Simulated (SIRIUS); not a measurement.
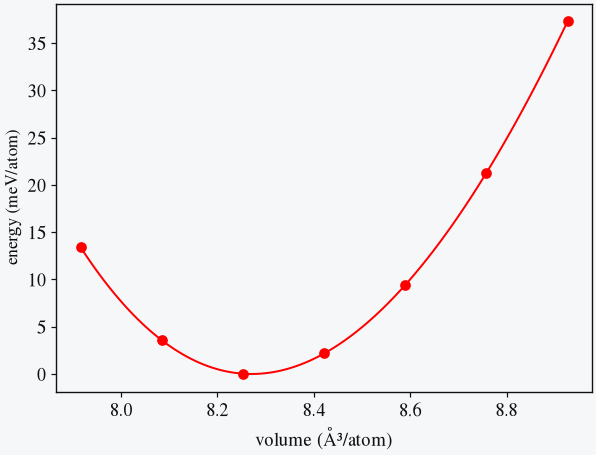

Plotted: energy against volume.

Calculation (SIRIUS 7.12.0): all-electron LAPW DFT, no spin polarisation; energies at scaled volumes of the given cell, shape and fractions fixed, counted from the fit's minimum, third-order Birch-Murnaghan fit. Level: PBEsol.

**For which of these solids was it computed?**
A. AlN, Fm-3m (No. 225)
B. MgS, F-43m (No. 216)
C. SnTe, F-43m (No. 216)

A, AlN: energy from 0.02 meV/atom to 37.31 meV/atom, V0 8.271 Å³/atom, B0 262 GPa. The others give: MgS, energy from 0.23 meV/atom to 17.18 meV/atom, V0 22.55 Å³/atom, B0 57.8 GPa; SnTe, energy from 0.05 meV/atom to 47.31 meV/atom, V0 44.45 Å³/atom, B0 27.2 GPa.

Cost: 3 timed runs behind this (PBEsol equation of state; inputs of 2 atoms) needed 5 to 8.9 min of wall time each, on one thread of various Arm Neoverse and Intel Xeon processors. The hosts were shared with other jobs.
